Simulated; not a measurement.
**C3H9AlO3: single points with varied inputs**

How do the results and run time of C3H9AlO3 respond when the settings are drawn wide?

The runs use an electronic-structure code, Gaussian basis; the settings change from run to run.

### Step 1. The geometry

The structure was relaxed beforehand with PBE0-D4 in a triple-zeta def2 set.

SMILES `C[O][Al]([O]C)[O]C`, 16 atoms, charge 0, spin multiplicity 1.

Atoms are counted from 1 here; the program's logs count them from 0.

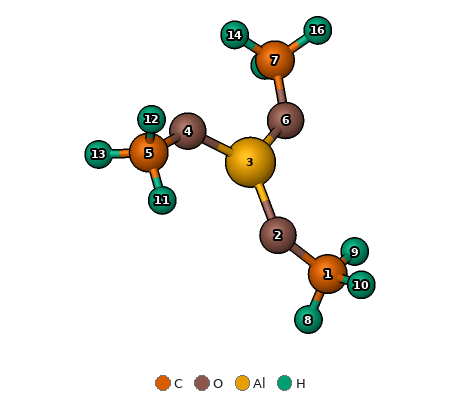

The geometry (carbon orange, oxygen brown, aluminium amber, hydrogen teal); atoms are numbered from 1 in the order of the file.

### Step 2. PBE0-DH/pcseg-2

Options: atoms shaken by 0.15 Å.

File in.yaml:

```yaml
crystal:
  periodic: [false, false, false]
  atoms:
    - {symbol: C, position_ang: [-2.255868, 0.815299, -0.463064]}
    - {symbol: O, position_ang: [-1.697332, -0.230698, -0.084486]}
    - {symbol: Al, position_ang: [-0.045619, -0.161068, 0.066339]}
    - {symbol: O, position_ang: [0.856065, -1.221869, 0.222459]}
    - {symbol: C, position_ang: [0.602238, -2.684211, 0.506308]}
    - {symbol: O, position_ang: [0.713366, 1.491829, -0.259918]}
    - {symbol: C, position_ang: [1.933509, 1.767686, -0.266736]}
    - {symbol: H, position_ang: [-3.419765, 0.752786, 0.461739]}
    - {symbol: H, position_ang: [-2.276093, 1.785170, -0.358242]}
    - {symbol: H, position_ang: [-3.335310, 0.510064, -1.171891]}
    - {symbol: H, position_ang: [-0.532334, -2.956493, 0.621047]}
    - {symbol: H, position_ang: [1.216965, -3.416058, -0.130396]}
    - {symbol: H, position_ang: [0.790690, -3.494219, 1.275086]}
    - {symbol: H, position_ang: [2.516785, 0.895587, 0.098119]}
    - {symbol: H, position_ang: [2.171146, 2.412692, 0.426044]}
    - {symbol: H, position_ang: [2.355741, 2.178820, -1.207876]}
basis:
  gaussian: {orbitals: pcseg-2}
hamiltonian: {xc: {name: PBE0-DH}}
output: {forces: true}
```

Launch:

```sh
$ dft run in.yaml --threads 2 --pin off --events-out ev --progress --plain --max-ram 32768MiB --backend cuda --devices 0, --max-vram 18GiB
```

Output, shortened:

```text
Functional definition: PBE0-DH
  name "PBE0-DH"
  cite "Brémond & Adamo, J. Chem. Phys. 135, 024106 (2011) doi:10.1063/1.3604569"
  cite "Perdew, Burke & Ernzerhof, Phys. Rev. Lett. 77, 3865 (1996) doi:10.1103/PhysRevLett.77.3865"
[...]
2008 factors; integrals over basis functions are off by at most 1.1e-3 eV
[...]
mean field -15974.33313542 eV, -587.0459149347 hartree, gradient 6.7e-6 eV, S^2 0.000000; 0 other end points of the search recorded, 0 dependent functions left out
11 core orbitals not correlated: weight in the atoms' cores, before any rotation towards them, 0.999 or more for the frozen orbitals, at most 0.001 for the correlated occupied ones
reference -15974.33317085 eV, -587.0459162368 hartree; 21, 21 occupied and 308, 308 virtual orbitals, 2008 factors
second order -43.13449498 eV of doubles, -0.00000000 eV of singles
[...]
Total energy: -15979.72498272 eV, -587.2440616684 hartree
Atom 0 at    -2.255868     0.815299    -0.463064 Å, force   -14.247082    -2.840172    -1.267421 eV/Å
Atom 1 at    -1.697332    -0.230698    -0.084486 Å, force     4.768820    -3.950481     1.221049 eV/Å
Atom 2 at    -0.045619    -0.161068     0.066339 Å, force    -7.817532    15.913835    -2.792457 eV/Å
Atom 3 at     0.856065    -1.221869     0.222459 Å, force    10.406166   -17.569140     4.212079 eV/Å
Atom 4 at     0.602238    -2.684211     0.506308 Å, force    -1.194175    -2.396344    -1.303321 eV/Å
Atom 5 at     0.713366     1.491829    -0.259918 Å, force    -9.469168    -4.077788     0.018824 eV/Å
Atom 6 at     1.933509     1.767686    -0.266736 Å, force     6.329173    -2.374283    -2.355592 eV/Å
Atom 7 at    -3.419765     0.752786     0.461739 Å, force     2.010720     1.031082    -1.474340 eV/Å
Atom 8 at    -2.276093     1.785170    -0.358242 Å, force     2.126094     5.126678     0.553026 eV/Å
Atom 9 at    -3.335310     0.510064    -1.171891 Å, force     3.681079     1.127466     0.803671 eV/Å
Atom 10 at    -0.532334    -2.956493     0.621047 Å, force     1.793363     1.178688    -1.685131 eV/Å
Atom 11 at     1.216965    -3.416058    -0.130396 Å, force    -1.509131     2.026020    -0.938066 eV/Å
Atom 12 at     0.790690    -3.494219     1.275086 Å, force     1.317399     2.992573     2.010475 eV/Å
Atom 13 at     2.516785     0.895587     0.098119 Å, force     0.699166     0.111643    -0.858530 eV/Å
Atom 14 at     2.171146     2.412692     0.426044 Å, force     1.304287     4.219701     3.773982 eV/Å
Atom 15 at     2.355741     2.178820    -1.207876 Å, force    -0.199180    -0.519478     0.081754 eV/Å
Dipole moment:     0.242703    -0.702971     0.247863 e Å
```

Wall time 11 s (1 × H100 (card shared with other runs) with 2 threads of AMD EPYC 7R13, shared host); peak host memory 1.7 GiB.

Largest force 20.850 eV/Å, dipole 3.77 D.

### Step 3. wB97/def2-TZVPD

Options: coordinates scaled by 1.05.

File in.yaml:

```yaml
crystal:
  periodic: [false, false, false]
  atoms:
    - {symbol: C, position_ang: [-2.814778, 0.903640, -0.366872]}
    - {symbol: O, position_ang: [-1.757328, -0.083792, -0.116235]}
    - {symbol: Al, position_ang: [-0.001555, -0.001572, 0.003012]}
    - {symbol: O, position_ang: [0.928909, -1.462429, 0.325195]}
    - {symbol: C, position_ang: [0.580843, -2.872371, 0.541683]}
    - {symbol: O, position_ang: [0.823762, 1.541541, -0.200300]}
    - {symbol: C, position_ang: [2.229488, 1.964297, -0.166109]}
    - {symbol: H, position_ang: [-3.545847, 0.932420, 0.520349]}
    - {symbol: H, position_ang: [-2.398644, 1.965473, -0.522182]}
    - {symbol: H, position_ang: [-3.411377, 0.612562, -1.305899]}
    - {symbol: H, position_ang: [-0.553388, -3.060014, 0.486244]}
    - {symbol: H, position_ang: [1.091271, -3.530612, -0.251159]}
    - {symbol: H, position_ang: [0.949931, -3.215427, 1.575376]}
    - {symbol: H, position_ang: [2.948370, 1.088696, 0.037094]}
    - {symbol: H, position_ang: [2.384345, 2.752438, 0.656869]}
    - {symbol: H, position_ang: [2.522163, 2.441420, -1.170654]}
basis:
  gaussian: {orbitals: def2-TZVPD}
hamiltonian: {xc: {name: wB97}}
output: {forces: true}
```

Same command.

Output, shortened:

```text
Functional definition: wB97
  name "wB97"
  cite "Chai & Head-Gordon, J. Chem. Phys. 128, 084106 (2008) doi:10.1063/1.2834918"
  cite "Becke, J. Chem. Phys. 107, 8554 (1997) doi:10.1063/1.475007"
[...]
  # The coefficients of nought are those of the uniform gas.
[...]
      + integral(e_c_pw_opposite_spin*poly(b97_u_opposite, 1, cos1, cos2, cos3, cos4))
1797 factors; their error is unknown
866 factors; integrals over basis functions are off by at most 2.4e-5 eV
[...]
mean field -16000.91005441 eV, -588.0225986933 hartree, gradient 5.7e-5 eV, S^2 0.000000; 0 other end points of the search recorded, 0 dependent functions left out
[...]
reference -16000.91003733 eV, -588.0225980655 hartree; 32, 32 occupied and 323, 323 virtual orbitals, 1797 factors
Total energy: -16000.91003733 eV, -588.0225980655 hartree
[...]
Atom 6 at     2.229488     1.964297    -0.166109 Å, force     0.072889    -0.062630     0.016081 eV/Å
Atom 7 at    -3.545847     0.932420     0.520349 Å, force     1.147221    -0.138618    -1.219424 eV/Å
Atom 8 at    -2.398644     1.965473    -0.522182 Å, force    -0.477517    -1.556015     0.237426 eV/Å
Atom 9 at    -3.411377     0.612562    -1.305899 Å, force     0.958658     0.310401     1.344380 eV/Å
Atom 10 at    -0.553388    -3.060014     0.486244 Å, force     1.597256     0.388066     0.056986 eV/Å
Atom 11 at     1.091271    -3.530612    -0.251159 Å, force    -0.689701     1.077619     1.088488 eV/Å
Atom 12 at     0.949931    -3.215427     1.575376 Å, force    -0.491502     0.635318    -1.475464 eV/Å
Atom 13 at     2.948370     1.088696     0.037094 Å, force    -1.120822     1.169783    -0.283381 eV/Å
Atom 14 at     2.384345     2.752438     0.656869 Å, force    -0.365142    -1.162057    -1.156925 eV/Å
Atom 15 at     2.522163     2.441420    -1.170654 Å, force    -0.558663    -0.725383     1.408434 eV/Å
Dipole moment:     0.000050     0.000019     0.000144 e Å
```

Run time: 6 s. Hardware: 1 × H100 (card shared with other runs) with 2 threads of AMD EPYC 7R13, shared host; peak host memory 0.98 GiB.

Largest force 1.680 eV/Å, dipole 0.00 D.

### Step 4. wB97/def2-mTZVPP

Options: the search for lower states set to off.

File in.yaml:

```yaml
crystal:
  periodic: [false, false, false]
  atoms:
    - {symbol: C, position_ang: [-2.680741, 0.860610, -0.349402]}
    - {symbol: O, position_ang: [-1.673646, -0.079802, -0.110700]}
    - {symbol: Al, position_ang: [-0.001481, -0.001497, 0.002868]}
    - {symbol: O, position_ang: [0.884675, -1.392790, 0.309709]}
    - {symbol: C, position_ang: [0.553184, -2.735591, 0.515889]}
    - {symbol: O, position_ang: [0.784535, 1.468135, -0.190762]}
    - {symbol: C, position_ang: [2.123322, 1.870759, -0.158199]}
    - {symbol: H, position_ang: [-3.376997, 0.888019, 0.495571]}
    - {symbol: H, position_ang: [-2.284423, 1.871879, -0.497316]}
    - {symbol: H, position_ang: [-3.248930, 0.583392, -1.243714]}
    - {symbol: H, position_ang: [-0.527036, -2.914299, 0.463089]}
    - {symbol: H, position_ang: [1.039306, -3.362487, -0.239199]}
    - {symbol: H, position_ang: [0.904696, -3.062312, 1.500358]}
    - {symbol: H, position_ang: [2.807972, 1.036854, 0.035327]}
    - {symbol: H, position_ang: [2.270804, 2.621369, 0.625589]}
    - {symbol: H, position_ang: [2.402060, 2.325162, -1.114909]}
basis:
  gaussian: {orbitals: def2-mTZVPP}
hamiltonian: {xc: {name: wB97}}
scf: {lower_state_search: off}
output: {forces: true}
```

Launch:

```sh
$ dft run in.yaml --threads 2 --pin off --events-out ev --progress --plain --max-ram 32768MiB --backend cpu
```

Output, shortened:

```text
Functional definition: wB97
  name "wB97"
  cite "Chai & Head-Gordon, J. Chem. Phys. 128, 084106 (2008) doi:10.1063/1.2834918"
  cite "Becke, J. Chem. Phys. 107, 8554 (1997) doi:10.1063/1.475007"
[...]
  # The coefficients of nought are those of the uniform gas.
[...]
      + integral(e_c_pw_opposite_spin*poly(b97_u_opposite, 1, cos1, cos2, cos3, cos4))
[...]
1758 factors; their error is unknown
642 factors; integrals over basis functions are off by at most 1.7e-5 eV
[...]
mean field -16001.07428404 eV, -588.0286340207 hartree, gradient 7.0e-6 eV, S^2 0.000000; 0 other end points of the search recorded, 0 dependent functions left out
[...]
reference -16001.07427146 eV, -588.0286335585 hartree; 32, 32 occupied and 164, 164 virtual orbitals, 1758 factors
Total energy: -16001.07427146 eV, -588.0286335585 hartree
[...]
Atom 8 at    -2.284423     1.871879    -0.497316 Å, force     0.057053     0.048921    -0.004271 eV/Å
Atom 9 at    -3.248930     0.583392    -1.243714 Å, force    -0.018404    -0.012680    -0.037797 eV/Å
Atom 10 at    -0.527036    -2.914299     0.463089 Å, force    -0.070971     0.023715    -0.009275 eV/Å
Atom 11 at     1.039306    -3.362487    -0.239199 Å, force     0.018698    -0.021755    -0.033604 eV/Å
Atom 12 at     0.904696    -3.062312     1.500358 Å, force     0.012708    -0.008498     0.041265 eV/Å
Atom 13 at     2.807972     1.036854     0.035327 Å, force     0.013955    -0.072911     0.013666 eV/Å
Atom 14 at     2.270804     2.621369     0.625589 Å, force     0.002640     0.027505     0.034236 eV/Å
Atom 15 at     2.402060     2.325162    -1.114909 Å, force     0.008436     0.014936    -0.040663 eV/Å
Dipole moment:     0.000057     0.000019     0.000129 e Å
Checks for a lower state left out: stability, starts, cluster_reference, orbital_swaps, neighbouring_geometries, increment
```

Wall time 7.5 s (2 threads of AMD EPYC 7R13, shared host); peak memory 0.7 GiB.

Largest force 0.369 eV/Å, dipole 0.00 D.

### Step 5. RPBE/cc-pVTZ-DK

Options: atoms shaken by 0.03 Å.

File in.yaml:

```yaml
crystal:
  periodic: [false, false, false]
  atoms:
    - {symbol: C, position_ang: [-2.660352, 0.873278, -0.350720]}
    - {symbol: O, position_ang: [-1.653463, -0.061098, -0.073404]}
    - {symbol: Al, position_ang: [0.026927, 0.000370, -0.014651]}
    - {symbol: O, position_ang: [0.865777, -1.366174, 0.324784]}
    - {symbol: C, position_ang: [0.517342, -2.680654, 0.542910]}
    - {symbol: O, position_ang: [0.756885, 1.511804, -0.200554]}
    - {symbol: C, position_ang: [2.078356, 1.910321, -0.171419]}
    - {symbol: H, position_ang: [-3.373544, 0.928445, 0.457360]}
    - {symbol: H, position_ang: [-2.271927, 1.891220, -0.459605]}
    - {symbol: H, position_ang: [-3.280608, 0.618595, -1.201273]}
    - {symbol: H, position_ang: [-0.515340, -2.914301, 0.541582]}
    - {symbol: H, position_ang: [1.052387, -3.349036, -0.233945]}
    - {symbol: H, position_ang: [0.932730, -3.029147, 1.546144]}
    - {symbol: H, position_ang: [2.760414, 1.052915, 0.031301]}
    - {symbol: H, position_ang: [2.293884, 2.582807, 0.613527]}
    - {symbol: H, position_ang: [2.348705, 2.342842, -1.118832]}
basis:
  gaussian: {orbitals: cc-pVTZ-DK}
hamiltonian: {xc: {name: RPBE}}
output: {forces: true}
```

Launch:

```sh
$ dft run in.yaml --threads 2 --pin off --events-out ev --progress --plain --max-ram 32768MiB --backend cuda --devices 0, --max-vram 18GiB
```

Output, shortened:

```text
Functional definition: RPBE
  name "RPBE"
  cite "Hammer, Hansen & Nørskov, Phys. Rev. B 59, 7413 (1999) doi:10.1103/PhysRevB.59.7413"
  cite "Perdew, Burke & Ernzerhof, Phys. Rev. Lett. 77, 3865 (1996) doi:10.1103/PhysRevLett.77.3865"
[...]
1806 factors; their error is unknown
[...]
mean field -16019.05469602 eV, -588.6894019734 hartree, gradient 2.6e-5 eV, S^2 0.000000; 0 other end points of the search recorded, 0 dependent functions left out
[...]
reference -16019.05475700 eV, -588.6894042146 hartree; 32, 32 occupied and 308, 308 virtual orbitals, 1806 factors
Total energy: -16019.05475700 eV, -588.6894042146 hartree
Relativity: scalar
Atom 0 at    -2.660352     0.873278    -0.350720 Å, force    -0.003818     0.593322     0.297892 eV/Å
Atom 1 at    -1.653463    -0.061098    -0.073404 Å, force    -0.632865    -0.527628    -0.162373 eV/Å
[...]
Atom 6 at     2.078356     1.910321    -0.171419 Å, force     1.148594    -1.587239    -0.308282 eV/Å
Atom 7 at    -3.373544     0.928445     0.457360 Å, force    -0.420029    -0.090126     0.910946 eV/Å
Atom 8 at    -2.271927     1.891220    -0.459605 Å, force     0.133732     0.256831    -0.292201 eV/Å
Atom 9 at    -3.280608     0.618595    -1.201273 Å, force     0.031743    -0.301959    -0.844107 eV/Å
Atom 10 at    -0.515340    -2.914301     0.541582 Å, force    -1.561319    -0.061099    -0.170472 eV/Å
Atom 11 at     1.052387    -3.349036    -0.233945 Å, force    -0.749299     0.629416     0.797887 eV/Å
Atom 12 at     0.932730    -3.029147     1.546144 Å, force    -0.361757     0.274802    -0.736353 eV/Å
Atom 13 at     2.760414     1.052915     0.031301 Å, force     0.050045     0.087831    -0.269897 eV/Å
Atom 14 at     2.293884     2.582807     0.613527 Å, force     0.028992     1.367010     1.158663 eV/Å
Atom 15 at     2.348705     2.342842    -1.118832 Å, force     0.383230     0.475982    -0.719709 eV/Å
Dipole moment:     0.022419    -0.017913    -0.024719 e Å
```

Wall time 5.5 s (1 × H100 (card shared with other runs) with 2 threads of AMD EPYC 7R13, shared host); peak host memory 0.88 GiB.

Largest force 3.591 eV/Å, dipole 0.18 D.

### Step 6. MP2/def2-mTZVPP

Set apart from the defaults: unrestricted orbitals, correlated electrons set to outside_noble_gas.

File in.yaml:

```yaml
crystal:
  periodic: [false, false, false]
  atoms:
    - {symbol: C, position_ang: [-2.680741, 0.860610, -0.349402]}
    - {symbol: O, position_ang: [-1.673646, -0.079802, -0.110700]}
    - {symbol: Al, position_ang: [-0.001481, -0.001497, 0.002868]}
    - {symbol: O, position_ang: [0.884675, -1.392790, 0.309709]}
    - {symbol: C, position_ang: [0.553184, -2.735591, 0.515889]}
    - {symbol: O, position_ang: [0.784535, 1.468135, -0.190762]}
    - {symbol: C, position_ang: [2.123322, 1.870759, -0.158199]}
    - {symbol: H, position_ang: [-3.376997, 0.888019, 0.495571]}
    - {symbol: H, position_ang: [-2.284423, 1.871879, -0.497316]}
    - {symbol: H, position_ang: [-3.248930, 0.583392, -1.243714]}
    - {symbol: H, position_ang: [-0.527036, -2.914299, 0.463089]}
    - {symbol: H, position_ang: [1.039306, -3.362487, -0.239199]}
    - {symbol: H, position_ang: [0.904696, -3.062312, 1.500358]}
    - {symbol: H, position_ang: [2.807972, 1.036854, 0.035327]}
    - {symbol: H, position_ang: [2.270804, 2.621369, 0.625589]}
    - {symbol: H, position_ang: [2.402060, 2.325162, -1.114909]}
basis:
  gaussian: {orbitals: def2-mTZVPP}
magnetization: {spin_polarized: true, initial_magnetization: 0}
hamiltonian: {xc: {name: HF}}
correlation: {method: mp2, electrons: outside_noble_gas}
```

Launch:

```sh
$ dft run in.yaml --threads 2 --pin off --events-out ev --progress --plain --max-ram 32768MiB --backend cpu
```

Output:

```text
Functional definition: HF
  name "HF"
  cite "Fock, Z. Phys. 61, 126 (1930) doi:10.1007/BF01340294"
  parent pbe
  exchange = exact_x
  correlation = 0
1803 factors; integrals over basis functions are off by at most 1.1e-3 eV
mean field evaluation 1: about -15929.4278 eV, gradient 4.1e1 eV
mean field evaluation 2: about -15929.4319 eV, gradient 4.1e1 eV
mean field evaluation 4: about -15935.4321 eV, gradient 3.0e0 eV
mean field evaluation 8: about -15935.4872 eV, gradient 2.4e-4 eV
mean field -15935.48716349 eV, -585.6183517970 hartree, gradient 1.0e-6 eV, S^2 0.000000; 0 other end points of the search recorded, 0 dependent functions left out
11 core orbitals not correlated: weight in the atoms' cores, before any rotation towards them, 1.000 or more for the frozen orbitals, at most 0.000 for the correlated occupied ones
reference -15935.48716349 eV, -585.6183517970 hartree; 21, 21 occupied and 164, 164 virtual orbitals, 1803 factors
second order -30.67323027 eV of doubles, -0.00000000 eV of singles
Total energy: -15966.16039376 eV, -586.7455722184 hartree
```

Run time: 7.5 s. Hardware: 2 threads of AMD EPYC 7R13, shared host; peak memory 0.7 GiB.

⟨S²⟩ 0.000.

### Step 7. wB97X-V/x2c-TZVPPall

This run has multiplicity 3.

Changes to in.yaml since step 6:

```diff
@@ -20,5 +20,5 @@
 basis:
-  gaussian: {orbitals: def2-mTZVPP}
-magnetization: {spin_polarized: true, initial_magnetization: 0}
-hamiltonian: {xc: {name: HF}}
-correlation: {method: mp2, electrons: outside_noble_gas}
+  gaussian: {orbitals: x2c-TZVPPall}
+magnetization: {spin_polarized: true, initial_magnetization: 2}
+hamiltonian: {xc: {name: wB97X-V}}
+output: {forces: true}
```

Launch:

```sh
$ dft run in.yaml --threads 2 --pin off --events-out ev --progress --plain --max-ram 32768MiB --backend cuda --devices 0, --max-vram 18GiB
```

Output, shortened:

```text
Functional definition: wB97X-V
  name "wB97X-V"
  cite "Mardirossian & Head-Gordon, Phys. Chem. Chem. Phys. 16, 9904 (2014) doi:10.1039/C3CP54374A"
  cite "Becke, J. Chem. Phys. 107, 8554 (1997) doi:10.1063/1.475007"
  cite "Vydrov & Van Voorhis, J. Chem. Phys. 133, 244103 (2010) doi:10.1063/1.3521275"
[...]
      + integral(e_c_pw_opposite_spin*poly(b97_u_opposite, cos0, cos1)) + vv10(b, c)
1807 factors; their error is unknown
450 factors; integrals over basis functions are off by at most 8.9e-6 eV
[...]
mean field -16010.21922715 eV, -588.3647044813 hartree, gradient 8.6e-6 eV, S^2 2.004278; 6 other end points of the search recorded, 0 dependent functions left out
[...]
reference -16010.21922559 eV, -588.3647044242 hartree; 33, 31 occupied and 321, 323 virtual orbitals, 1807 factors
Total energy: -16010.21922559 eV, -588.3647044242 hartree
Relativity: scalar
[...]
Atom 6 at     2.123322     1.870759    -0.158199 Å, force     0.357295     0.114367     0.006422 eV/Å
Atom 7 at    -3.376997     0.888019     0.495571 Å, force    -0.087356    -0.491658     0.157292 eV/Å
Atom 8 at    -2.284423     1.871879    -0.497316 Å, force     0.178382    -0.210928     0.053416 eV/Å
Atom 9 at    -3.248930     0.583392    -1.243714 Å, force    -0.078504    -0.517522     0.011495 eV/Å
Atom 10 at    -0.527036    -2.914299     0.463089 Å, force    -0.062801    -0.021372    -0.000794 eV/Å
Atom 11 at     1.039306    -3.362487    -0.239199 Å, force     0.000503    -0.010360    -0.016249 eV/Å
Atom 12 at     0.904696    -3.062312     1.500358 Å, force    -0.002340    -0.003810     0.018621 eV/Å
Atom 13 at     2.807972     1.036854     0.035327 Å, force    -0.024651    -0.026908     0.003098 eV/Å
Atom 14 at     2.270804     2.621369     0.625589 Å, force    -0.006891     0.019008     0.014305 eV/Å
Atom 15 at     2.402060     2.325162    -1.114909 Å, force    -0.003883     0.013525    -0.020513 eV/Å
Dipole moment:    -0.898397     0.167475    -0.097654 e Å
```

Run time: 49 s. Hardware: 1 × H100 (card shared with other runs) with 2 threads of AMD EPYC 7R13, shared host; peak host memory 1.1 GiB.

Largest force 5.281 eV/Å, dipole 4.41 D, ⟨S²⟩ 2.004.

[end of part 1 of 2]
